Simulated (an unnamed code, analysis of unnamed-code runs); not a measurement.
**Formation energy and levels of the substitutional impurity Mg_B in BN (F-43m)**

Charge states of Mg_B in BN (F-43m), set against the band edges. Model: a cell of 64 host atoms with 1 B taken out and 1 Mg put in.

Program: the unnamed code. Level of theory: place-levels on LDA runs: charge-transition levels and formation energies with image-charge correction and potential alignment at the atomic sites. Results are calculated unless marked as measured.

### 1. Starting point

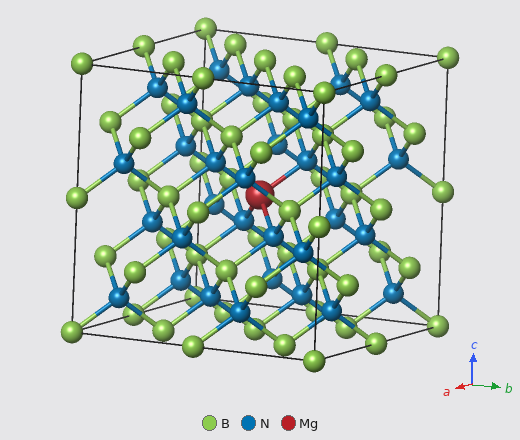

The starting structure, seen from a free direction (boron green, nitrogen blue, magnesium red). Bonds to atoms that aren't drawn are left out. Some periodic images of atoms are drawn too.

The cell holds 64 atoms: 31 B, 32 N and 1 Mg. Cell: a = 7.161 Å, b = 7.161 Å, c = 7.161 Å, α = 90.0°, β = 90.0°, γ = 90.0°. It derives from BN (space group F-43m). Nearest the centre at fractional (0.500, 0.500, 0.500): Mg57 at 0.00 Å, N31 at 1.55 Å, N46 at 1.55 Å, N53 at 1.55 Å, N8 at 1.55 Å, B27 at 2.53 Å, B19 at 2.53 Å, B12 at 2.53 Å.

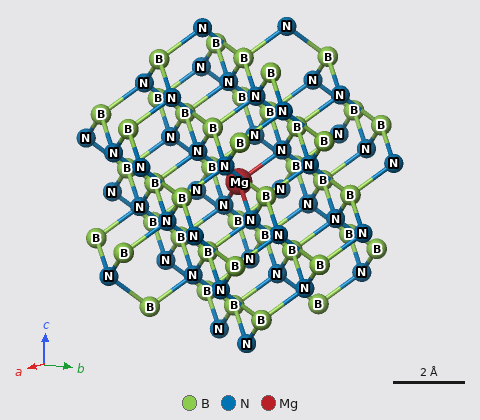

The atoms within 5 Å of the centre.

Structure file:

```xyz
64
Lattice="7.1611 0.0000 0.0000 0.0000 0.0000 -7.1611 0.0000 7.1611 0.0000" Properties=species:S:1:pos:R:3 pbc="T T T"
B     0.0000    0.0000    0.0000
B     0.0000    1.7903   -1.7903
B     1.7903    1.7903    0.0000
B     1.7903    0.0000   -1.7903
N     0.8951    2.6854   -0.8951
N     0.8951    0.8951   -2.6854
N     2.6854    0.8951   -0.8951
N     2.6854    2.6854   -2.6854
B     0.0000    3.5806    0.0000
B     0.0000    5.3708   -1.7903
B     1.7903    5.3708    0.0000
B     1.7903    3.5806   -1.7903
N     0.8951    6.2660   -0.8951
N     0.8951    4.4757   -2.6854
N     2.6854    4.4757   -0.8951
N     2.6854    6.2660   -2.6854
B     0.0000    0.0000   -3.5806
B     0.0000    1.7903   -5.3708
B     1.7903    1.7903   -3.5806
B     1.7903    0.0000   -5.3708
N     0.8951    2.6854   -4.4757
N     0.8951    0.8951   -6.2660
N     2.6854    0.8951   -4.4757
N     2.6854    2.6854   -6.2660
B     0.0000    3.5806   -3.5806
B     0.0000    5.3708   -5.3708
B     1.7903    5.3708   -3.5806
B     1.7903    3.5806   -5.3708
N     0.8951    6.2660   -4.4757
N     0.8951    4.4757   -6.2660
N     2.6854    4.4757   -4.4757
N     2.6854    6.2660   -6.2660
B     3.5806    0.0000    0.0000
B     3.5806    1.7903   -1.7903
B     5.3708    1.7903    0.0000
B     5.3708    0.0000   -1.7903
N     4.4757    2.6854   -0.8951
N     4.4757    0.8951   -2.6854
N     6.2660    0.8951   -0.8951
N     6.2660    2.6854   -2.6854
B     3.5806    3.5806    0.0000
B     3.5806    5.3708   -1.7903
B     5.3708    5.3708    0.0000
B     5.3708    3.5806   -1.7903
N     4.4757    6.2660   -0.8951
N     4.4757    4.4757   -2.6854
N     6.2660    4.4757   -0.8951
N     6.2660    6.2660   -2.6854
B     3.5806    0.0000   -3.5806
B     3.5806    1.7903   -5.3708
B     5.3708    1.7903   -3.5806
B     5.3708    0.0000   -5.3708
N     4.4757    2.6854   -4.4757
N     4.4757    0.8951   -6.2660
N     6.2660    0.8951   -4.4757
N     6.2660    2.6854   -6.2660
Mg    3.5806    3.5806   -3.5806
B     3.5806    5.3708   -5.3708
B     5.3708    5.3708   -3.5806
B     5.3708    3.5806   -5.3708
N     4.4757    6.2660   -4.4757
N     4.4757    4.4757   -6.2660
N     6.2660    4.4757   -4.4757
N     6.2660    6.2660   -6.2660
```

Screening for the image-charge correction: ε∞ = 4.61, ε0 = 6.79, computed on the host (DFPT, PBEsol, on the LDA cell), and a cell off the functional's own equilibrium shifts the ionic part.

The cell's shortest repeat is 7.2 Å.

### 2. Charge states

Levels follow from differences of total energies between charge states, each relaxed by itself.

Each atom starts 0.05 Å or so off its site in a random direction: a symmetric start keeps its symmetry, and would miss off-centre moves and Jahn–Teller distortions. Forces are taken at the zone centre alone. The cell holds 1 electron more than the neutral one, with a uniform background that keeps it neutral on the whole.

The sampling was tested on the host first: at the k-points planned (1x1x1 Gamma-centred) its energy lies 0.043 eV an atom from the dense-mesh value, so the final energies take a denser sampling.

One of the inputs; charge, spin and start change from state to state.

Contents of qm1.relax_smeared/input.yaml:

```yaml
crystal:
  lattice:
    - [7.16112293, 0.0, 0.0]
    - [0.0, 0.0, -7.16112293]
    - [0.0, 7.16112293, 0.0]
  atoms:
    - { symbol: B, position: [0.0, 0.0, 0.0] }
    - { symbol: B, position: [0.0, 0.25, 0.25] }
    - { symbol: B, position: [0.25, 0.0, 0.25] }
    - { symbol: B, position: [0.25, 0.25, 0.0] }
    - { symbol: "N", position: [0.125, 0.125, 0.375] }
    - { symbol: "N", position: [0.125, 0.375, 0.125] }
    - { symbol: "N", position: [0.375, 0.125, 0.125] }
    - { symbol: "N", position: [0.375, 0.375, 0.375] }
    - { symbol: B, position: [0.0, 0.0, 0.5] }
    - { symbol: B, position: [0.0, 0.25, 0.75] }
    - { symbol: B, position: [0.25, 0.0, 0.75] }
    - { symbol: B, position: [0.25, 0.25, 0.5] }
    - { symbol: "N", position: [0.125, 0.125, 0.875] }
    - { symbol: "N", position: [0.125, 0.375, 0.625] }
    - { symbol: "N", position: [0.375, 0.125, 0.625] }
    - { symbol: "N", position: [0.375, 0.375, 0.875] }
    - { symbol: B, position: [0.0, 0.5, 0.0] }
    - { symbol: B, position: [0.0, 0.75, 0.25] }
    - { symbol: B, position: [0.25, 0.5, 0.25] }
    - { symbol: B, position: [0.25, 0.75, 0.0] }
    - { symbol: "N", position: [0.125, 0.625, 0.375] }
    - { symbol: "N", position: [0.125, 0.875, 0.125] }
    - { symbol: "N", position: [0.375, 0.625, 0.125] }
    - { symbol: "N", position: [0.375, 0.875, 0.375] }
    - { symbol: B, position: [0.0, 0.5, 0.5] }
    - { symbol: B, position: [0.0, 0.75, 0.75] }
    - { symbol: B, position: [0.25, 0.5, 0.75] }
    - { symbol: B, position: [0.25, 0.75, 0.5] }
    - { symbol: "N", position: [0.125, 0.625, 0.875] }
    - { symbol: "N", position: [0.125, 0.875, 0.625] }
    - { symbol: "N", position: [0.375, 0.625, 0.625] }
    - { symbol: "N", position: [0.375, 0.875, 0.875] }
    - { symbol: B, position: [0.5, 0.0, 0.0] }
    - { symbol: B, position: [0.5, 0.25, 0.25] }
    - { symbol: B, position: [0.75, 0.0, 0.25] }
    - { symbol: B, position: [0.75, 0.25, 0.0] }
    - { symbol: "N", position: [0.625, 0.125, 0.375] }
    - { symbol: "N", position: [0.625, 0.375, 0.125] }
    - { symbol: "N", position: [0.875, 0.125, 0.125] }
    - { symbol: "N", position: [0.875, 0.375, 0.375] }
    - { symbol: B, position: [0.5, 0.0, 0.5] }
    - { symbol: B, position: [0.5, 0.25, 0.75] }
    - { symbol: B, position: [0.75, 0.0, 0.75] }
    - { symbol: B, position: [0.75, 0.25, 0.5] }
    - { symbol: "N", position: [0.625, 0.125, 0.875] }
    - { symbol: "N", position: [0.625, 0.375, 0.625] }
    - { symbol: "N", position: [0.875, 0.125, 0.625] }
    - { symbol: "N", position: [0.875, 0.375, 0.875] }
    - { symbol: B, position: [0.5, 0.5, 0.0] }
    - { symbol: B, position: [0.5, 0.75, 0.25] }
    - { symbol: B, position: [0.75, 0.5, 0.25] }
    - { symbol: B, position: [0.75, 0.75, 0.0] }
    - { symbol: "N", position: [0.625, 0.625, 0.375] }
    - { symbol: "N", position: [0.625, 0.875, 0.125] }
    - { symbol: "N", position: [0.875, 0.625, 0.125] }
    - { symbol: "N", position: [0.875, 0.875, 0.375] }
    - { symbol: Mg, position: [0.5, 0.5, 0.5] }
    - { symbol: B, position: [0.5, 0.75, 0.75] }
    - { symbol: B, position: [0.75, 0.5, 0.75] }
    - { symbol: B, position: [0.75, 0.75, 0.5] }
    - { symbol: "N", position: [0.625, 0.625, 0.875] }
    - { symbol: "N", position: [0.625, 0.875, 0.625] }
    - { symbol: "N", position: [0.875, 0.625, 0.625] }
    - { symbol: "N", position: [0.875, 0.875, 0.875] }
  host:
    repeats: [2, 2, 2]
    atoms:
      - { symbol: B, position: [0.0, 0.0, 0.0] }
      - { symbol: B, position: [0.0, 0.5, 0.5] }
      # ... 6 more atoms of the perfect host
total_charge: -1
basis:
  ecutwfc: 420
  xc_grid: 2
hamiltonian:
  xc: lda
kpoints:
  mp_grid: { grid: [1, 1, 1] }
scf:
  occupations: { method: fermi_dirac, width: 0.01 }
  max_iter: 100
output:
  forces: true
  charged_corrections:
    epsilon: 4.61
    static_epsilon: 6.79
    defect_position: [0.5, 0.5, 0.5]
relax:
  f_tol: 0.01
  max_steps: 80
  random_displacement: { amplitude: 0.05, seed: 809 }
checkpoint:
  write: "../qm1.relax_smeared.run"
  compress: false
  write_wavefunctions: true
  write_every: 100000
```

On the command line:

```
> dft run input.yaml --threads 4 --pin off --max-ram 8478MiB --backend cpu --events-out ev --progress --plain --runs-dir out
```

Defect states can disperse in a cell of this size, so the energy is taken again at a 2×2×2 shifted mesh, on the relaxed structure.

The run of this state that the levels use, under LDA:

Contents of qm1.point/input.yaml:

```yaml
crystal:
  checkpoint: "../qm1.relax_smeared.run"
  host: checkpoint
total_charge: -1
basis:
  ecutwfc: 420
  xc_grid: 2
hamiltonian:
  xc: lda
kpoints:
  mp_grid: { grid: [2, 2, 2], shift: [0.5, 0.5, 0.5] }
scf:
  occupations: { method: fermi_dirac, width: 0.01 }
  max_iter: 100
output:
  forces: true
  eigenvalues: true
  charged_corrections:
    epsilon: 4.61
    static_epsilon: 6.79
    defect_position: [0.5, 0.5, 0.5]
  eigenstates: { localisation: true }
  populations: true
  band_densities: [{ bands: [v1, v1] }, { bands: [c1, c1] }]
  write_density: true
  write_potential: true
  volumetric_format: npy
  elf: true
checkpoint:
  write: "../qm1.point.run"
  compress: false
  write_wavefunctions: false
  write_every: 100000
```

Relaxations under LDA at the zone centre alone; times on 4 threads of Arm Neoverse V2, shared host:

```
charge  moment (μB)  occupations    outcome  steps  largest displacement against the far atoms (Å)  time
     0            1  fermi-dirac  converged      7                                            0.26  35 s
    −1            0  fermi-dirac  converged      6                                            0.25  13 s
```

Single points under LDA at a 2×2×2 shifted mesh; times on 4 threads of Arm Neoverse V2, shared host:

```
charge  moment (μB)  occupations    outcome  time
     0            1  fermi-dirac  converged  66 s
    −1            0  fermi-dirac  converged  12 s
```

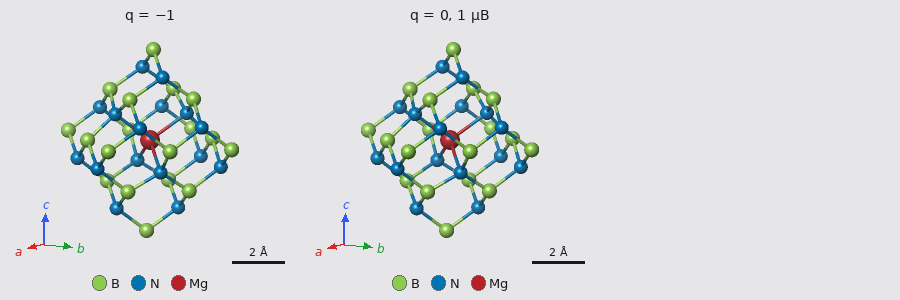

The structures near the centre after relaxation with LDA, by charge.

Distances (Å) from Mg57 to the nearest atoms after relaxation with LDA:

```
charge  moment (μB)      1.      2.      3.      4.      5.      6.
    −1            0  N 1.80  N 1.80  N 1.80  N 1.80  B 2.56  B 2.56
     0            1  N 1.81  N 1.81  N 1.81  N 1.81  B 2.57  B 2.57
```

### 3. place-levels, LDA

A charged cell interacts with its images and the background, and its potential has another zero than the host's. place-levels removes the first by a point-charge model, screened by the static dielectric constant since the ions have relaxed around the charge, and the second by comparing potentials at atoms far from the defect.

The host is a run of the defect-free crystal in the same cutoffs, grids and k-points, so that basis and sampling errors cancel in part in the differences. The host is run in a cell of 8 atoms on a matching mesh. Its band edges are searched through the zone by a band path, so the gap is smaller than, or equal to, that on the mesh. Chemical potentials are energies per atom of B (alpha-rhombohedral (B12)) and Mg (hcp), run with the same functional and cutoff.

Contents of levels.point.yaml:

```yaml
host:
  run: host.point.run
states: [q0_M1.point.run, qm1.point.run]
geometry_from:
  q0_M1.point.run: q0_M1.relax_smeared.run
  qm1.point.run: qm1.relax_smeared.run
chemical_potentials:
  B:
    energy: -149.773834
    dataset: "<sha256 of the dataset>"
  Mg:
    energy: -1901.605549
    dataset: "<sha256 of the dataset>"
epsilon: 4.61
static_epsilon: 6.79
vertical:
  - { from: qm1.point.run, to: qm1.point_neutral.run }
```

On the command line:

```
> dft place-levels levels.point.yaml -- --threads 4 --pin off --max-ram 8478MiB
```

Numbers of over 12 decimals in the logs are rounded to 6 here.

What it wrote:

```text
[... repeated set-up lines and file paths are left out, and long positions are rounded to six places ...]
(0/-1) 0.494 eV above the valence edge, 3.897 eV under the conduction edge
formation energy of charge 0: +6.966 eV with the Fermi level at the valence edge
formation energy of charge -1: +7.460 eV with the Fermi level at the valence edge
vertical -1 to 0: no energy, since no alignment is typed
  the change from vertical[0].from (qm1.point.run) to vertical[0].to (qm1.point_neutral.run): by its potential at epsilon 4.61 it stands at 0.502 0.500 0.500, with an rms radius of about 3.5 Å (2.0 2.0 2.0 Å across the planes of the cell's vectors); [...]
  edges by lda, gap 4.391 eV; the host is sampled to repeats of 20.25 Å
  the defect's cells are sampled to repeats of 20.25 Å, like sampling
  charge 0: +0.000 eV for its dipole among its images, +0.000 omitted
  states[0] (q0_M1.point.run): levels filled in part (TS 0.014 eV): its energy is of no whole electron's
  charge -1: -18579.9878 eV with its correction of +0.126 eV, at epsilon 6.79, aligned at sites: +0.2944 eV, mean over 35 atomic sites at or beyond 3.58 Å from the defect at [0.5000, 0.5000, 0.5000], with +0.000000 for the charge's moments and without [...]
  of states[0] (q0_M1.point.run): its alignment with the host at atomic sites is doubtful: the mean over the far sites moves by -0.0635 eV from their farther parts to their nearer, more than 0.05 eV. [...]
  of states[1] (qm1.point.run): it parts from the run at its places by a charge that spreads by about 2 Å along one vector (1.2 Å or more is wide), by its potential at epsilon 4.61, taken for that of held ions (one typed too small widens it), where the cell [...]
  of vertical[0].from (qm1.point.run): it parts from the run at its places by a charge that spreads by about 2 Å along one vector (1.2 Å or more is wide), by its potential at epsilon 4.61, taken for that of held ions (one typed too small widens it), where the [...]
  vertical[0].to (qm1.point_neutral.run): levels filled in part (TS 0.014 eV): its energy is of no whole electron's
```

Run time: 0.21 s. Hardware: 4 threads of Arm Neoverse V2, shared host.

Levels between the charges placed, in eV above the valence top:

```
     gap (eV)  (0/−1)
LDA      4.39    0.49
```

Corrections by state:

```
charge  moment (μB)  image terms and alignment (eV)  band filling (eV)  ε used  over the lowest of its charge, as the program ranks them, band filling apart (eV)
     0          1.0                           0.000                  -       -                                                                              0.000
    −1          0.0                           0.126                  -    6.79                                                                              0.000
```

The charged structures listed were also run neutral, and place-levels reads from each pair, by the potential or the spins, how wide the charge is by which they differ; that can be the carrier of either run.

```
charge  rms radius (Å)  spread where it is widest against the cell (Å)  wide from (Å)  reading
    −1             3.5                                            2.03           1.24     wide
```

The neutral runs of these pairs need not share the spin of the lowest neutral state, and very wide values only mean spread over the cell.

From the program's caveats on the states, each cut to its opening words:

- charge 0 (1 μB): its alignment with the host at atomic sites is doubtful: the mean over the far sites moves by -0.0635 eV from their farther parts to their nearer, more than [...]
- charge −1: it parts from the run at its places by a charge that spreads by about 2 Å along one vector (1.2 Å or more is wide), by its potential at epsilon 4.61, taken for [...]
- charge −1: its alignment with the host at atomic sites is doubtful: the mean over the far sites moves by -0.1045 eV from their farther parts to their nearer, more than [...]

Chemical potentials of the elements' reference phases, run alike. Formation energy by charge state (elemental references; gap 4.39 eV):

```
charge  at valence top (eV)  at conduction bottom (eV)  correction included (eV)
     0                 6.97                       6.97                      0.00
    −1                 7.46                       3.07                      0.13
```

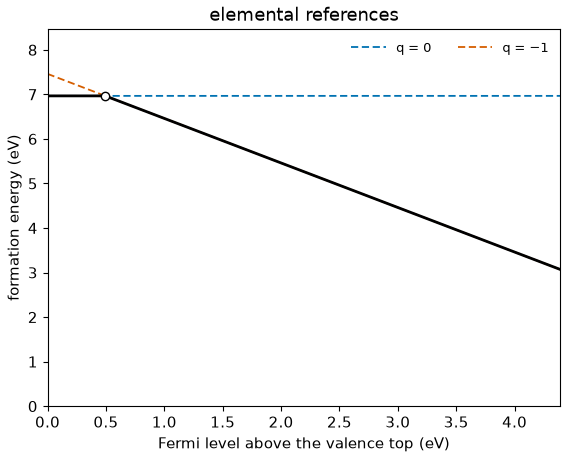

Formation energy against Fermi level; the thick line follows the lowest charge state and circles mark the transition levels.

### 4. The same at the relaxations' own k-points

The relaxations' own energies give the levels at their sampling, for comparison.

Contents of levels.relax_mesh.yaml:

```yaml
host:
  run: host.relax.run
states: [q0_M1.relax_smeared.run, qm1.relax_smeared.run]
chemical_potentials:
  B:
    energy: -149.773834
    dataset: "<sha256 of the dataset>"
  Mg:
    energy: -1901.605549
    dataset: "<sha256 of the dataset>"
```

On the command line:

```
> dft place-levels levels.relax_mesh.yaml -- --threads 4 --pin off --max-ram 8478MiB
```

What it wrote:

```text
(0/-1) 0.649 eV above the valence edge, 3.705 eV under the conduction edge
formation energy of charge 0: +6.527 eV with the Fermi level at the valence edge
formation energy of charge -1: +7.176 eV with the Fermi level at the valence edge
  edges by lda, gap 4.355 eV; the host is sampled to repeats of 7.16 Å
[... the lines on each state left out ...]
```

The job ended after 0.09 s (4 threads).

Levels between neighbouring charges, in eV above the valence top:

```
                       gap (eV)  (0/−1)
the zone centre alone      4.35    0.65
 a 2×2×2 shifted mesh      4.39    0.49
```

Going from the zone centre alone to a 2×2×2 shifted mesh moves the levels that carry no band-filling term by up to 0.16 eV and formation energies against the elements by up to 0.44 eV.

### 5. Another choice

In this try the input is made faulty on purpose, to show what that does.

Another version of the file is tried.

levels.try0.yaml is levels.point.yaml with these lines changed:

```diff
-  B:
-    energy: -149.773834
-    dataset: "<sha256 of the dataset>"
-  Mg:
-    energy: -1901.605549
-    dataset: "<sha256 of the dataset>"
+  B: -149.773834
+  Mg: -1901.605549
```

On the command line:

```
> dft place-levels levels.try0.yaml -- --threads 4 --pin off --max-ram 8478MiB
```

What it wrote:

```text
Error: YAML parse error: error: line 8 column 3: chemical_potentials.B: expected a mapping of `energy` and `dataset` (the content sha256 that the runs behind the energy print of the element's pseudopotential file), got a number
  --> <input>:8:3
   |
 6 |   qm1.point.run: qm1.relax_smeared.run
 7 | chemical_potentials:
 8 |   B: -149.773834
   |   ^ chemical_potentials.B: expected a mapping of `energy` and `dataset` (the content sha256 that the runs behind the energy print of the element's pseudopotential file), got a number
 9 |   Mg: -1901.605549
10 | epsilon: 4.61
   |
```

Run time: 0.01 s. Hardware: 4 threads of Arm Neoverse V2, shared host.

The change: chemical potentials as bare numbers.

The command refused this file.

### 6. Outcome

```json
{"gap of the host": "4.39 eV (LDA)", "level (0/minus 1)": "0.49 eV above the valence top", "lowest of the charges placed, just above the valence top (0.02 eV)": "0", "lowest of the charges placed, just below the conduction bottom (0.02 eV)": "−1", "lowest formation energy at mid-gap of the charges run, elemental references": "5.26 eV"}
```

Of the charges placed (−1 and 0), the lowest changes at 0.49 eV (0/−1) above the valence top, in a gap of 4.39 eV. Charges above 0 and below −1 were not placed, so these runs say nothing of levels that involve them. States placed: 0 at 1 μB; −1 at 0 μB. Other spin states or structures, where not listed, weren't placed. Mg is taken at its element; compounds, which aren't counted here, bound the chemical potentials and would shift these formation energies. Going from the zone centre alone to a 2×2×2 shifted mesh moves the levels that carry no band-filling term by up to 0.16 eV and formation energies against the elements by up to 0.44 eV. The program doubts the alignment of potentials for at least one state, a sign that the cell is small. What this leaves open: the images are only 7.2 Å apart; LDA makes the gap too small and tends to spread out bound carriers; where a gas molecule sets a chemical potential or the host's formation energy, its binding is uncorrected.

[Logs are printed without paths, hosts, clocks, repeated set-up lines and the standing remarks that a program may print on its own settings, such as how far it seeks lower states.]

[Hosts, paths, dates, database ids (printed as entryN), source tags and the programs' standing remarks are cut or masked in the printed files.]

[Where a table of states has a column of steps, it counts the stored structures, which are thinned; the runs took as many ionic steps or more.]

[A defect's name tells the site on which it was built; relaxed atoms can leave that site.]

[For some hosts the program warned that the k-mesh of the response run may be too coarse for force constants and the static dielectric constant; such warnings are not shown here.]
